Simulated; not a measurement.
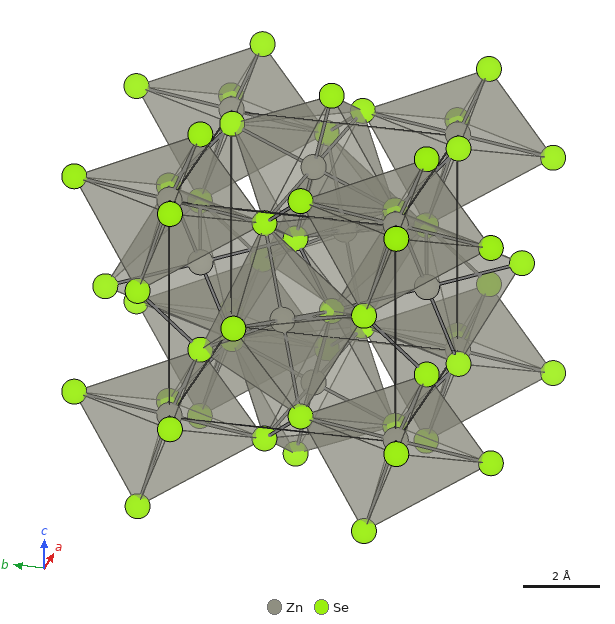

A polyhedral rendering, viewed from a general direction. The edges of the simulation cell are marked. Some neighbours outside the box are added.

The input file of the run:
```yaml
crystal:
  lattice:
    - [6.2392186622, 0.0, 0.0]
    - [0.0, 6.2392186622, 0.0]
    - [0.0, 0.0, 6.2392186622]
  atoms:
    - { symbol: Zn, position: [0.5071648988, 0.5017039914, 0.0067901794] }
    - { symbol: Zn, position: [0.5071648988, 0.0017039914, 0.5067901794] }
    - { symbol: Zn, position: [0.0071648988, 0.5017039914, 0.5067901794] }
    - { symbol: Zn, position: [0.0071648988, 0.0017039914, 0.0067901794] }
    - { symbol: Se, position: [0.0311490665, 0.8712931412, 0.3153450735] }
    - { symbol: Se, position: [0.8972019452, 0.3917410378, 0.116753133] }
    - { symbol: Se, position: [0.3972019452, 0.111666945, 0.8968272258] }
    - { symbol: Se, position: [0.6171278524, 0.611666945, 0.616753133] }
    - { symbol: Se, position: [0.8972019452, 0.111666945, 0.616753133] }
    - { symbol: Se, position: [0.1171278524, 0.611666945, 0.8968272258] }
    - { symbol: Se, position: [0.6171278524, 0.8917410378, 0.116753133] }
    - { symbol: Se, position: [0.3972019452, 0.3917410378, 0.3968272258] }
basis:
  ecutwfc: 420
kpoints:
  mp_grid: { grid: [4, 4, 4] }
hamiltonian:
  xc: pbesol
scf:
  occupations: { method: gaussian, width: 0.05 }
output:
  forces: true
  stress: true
  eigenvalues: true
```
Run as:
```sh
dft run input.yaml --threads 2 --pin off --max-ram 5120MiB --backend cpu --events-out ev --progress --plain --runs-dir out
```

Run with DFT PBEsol, scalar-relativistic, plane waves, PAW and these settings: wavefunction cutoff 420 eV, 4×4×4 k-mesh, Gaussian smearing of 0.05 eV, no spin polarisation.

Question: Classify it as metallic or gapped, with the value.

Answer: A semiconductor at this level, with a gap of 0.25 eV on the k-mesh (the true edges may lie between mesh points, so the gap can be somewhat smaller).

Question: Under what pressure is the structure?

Answer: The computed pressure is 2.4 GPa (compressed: it would expand). The stress isn't hydrostatic: its largest component is 3.5 GPa.

The structure was taken from a structure listed in the Materials Project. The cell was then strained or its atoms displaced on purpose. It was the input of a calculation with the program.

At this level of theory the cell isn't at rest (forces up to 5.5 eV/Å), so its distances can differ from those at equilibrium, the more so the softer the solid.

Run time: the PBEsol single point behind this (12 atoms in its input) took 20 s on 2 threads of Intel Xeon 6975P-C (Granite Rapids), with a peak memory of 1 GiB. The host was shared, and the program was a development build.
